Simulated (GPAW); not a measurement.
# The Ti K edge of BaTiO₃ with and without a core hole

BaTiO₃ (space group Pm3̄m, No. 221), with a = 4.006 Å. Nearest to the absorbing atom are six O at 2.00 Å. GPAW gave the spectrum, with LDA and dipole transitions into the empty bands. The lines are broadened by a Gaussian of 0.94 eV full width that widens to 3.5 eV at 25 eV.

Both curves are for the same site and scaled to the same mean over the first 20 eV, so a change of the whole doesn't show. Each counts energy from its own lowest empty level, which the hole pulls down as well. On this axis features above it can thus move up, and out of the first few eV.

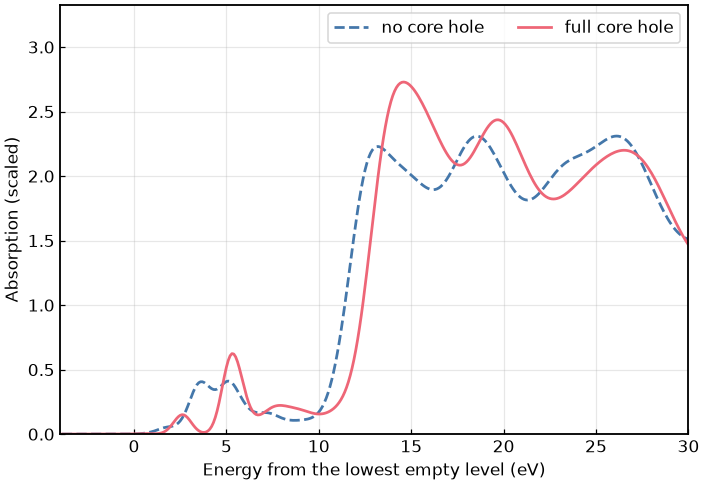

With the hole, the first 6 eV of the scaled curve hold 25 % less weight than without it. Point by point the curves differ by up to 37 % of the greatest height. A strong maximum moves from 13.2 to 14.6 eV. Quadrupole transitions into the 3d states, which add to the pre-edge, are left out. The holes repeat every 5.7 Å, close enough that they may still act on each other. BaTiO₃ takes this structure only under other conditions, such as another temperature or pressure, or with additions.

Unless a measurement is named, the values are calculated.

Run times and hardware (GPAW, LDA, BaTiO3, cutoff 500 eV), all on 4 MPI ranks of Arm Neoverse V2, shared host:

| run | atoms | k-mesh | spectrum's k-mesh | empty bands | core hole | wall time |
| --- | --- | --- | --- | --- | --- | --- |
| SCF | 5 | 6×6×6 | – | – | – | 7 s |
| core-level spectrum | 5 | 6×6×6 | 6×6×6 | 47 | – | 14 s |
| core-level spectrum | 10 | 5×5×5 | 6×6×6 | 90 | FCH | 54 s |
